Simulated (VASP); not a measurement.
# The band structure of CdF₂, by element

CdF₂ (space group Fm3̄m, No. 225), with a = 5.388 Å. Calculated in VASP with the LDA functional and spin–orbit coupling (a plane-wave cutoff of 460 eV and 8 × 8 × 8 k-points). The size of the dots shows how much of each state lies on each element, as shares of the weight projected on atoms.

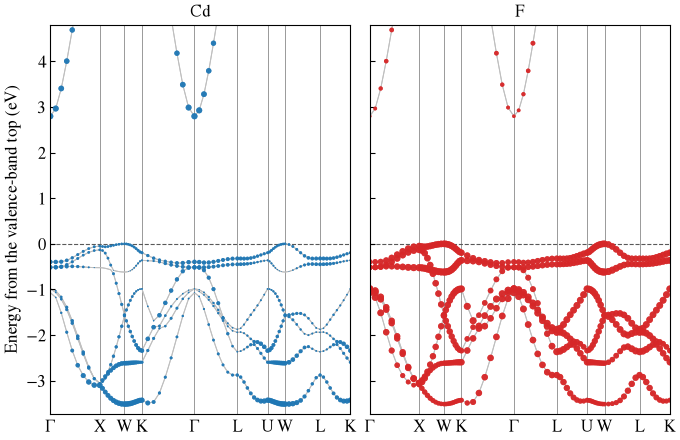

At the valence-band top, at W, 87 % of the weight lies on F and 13 % on Cd. At the conduction-band bottom, at Γ, 75 % of the weight lies on Cd and 25 % on F. On the lines shown, the highest filled state is at W, the lowest empty one at Γ. The gap between them is 2.80 eV and indirect; the smallest vertical gap is 3.19 eV, at Γ. Gaps from LDA tend to fall short of measured ones, often by a third or more.

The run (VASP, SCF and bands, LDA, spin-orbit, CdF2, 3 atoms, k-mesh 8×8×8, cutoff 460 eV) took 29 s on 4 MPI ranks of Intel Xeon 6975P-C (Granite Rapids), shared host.
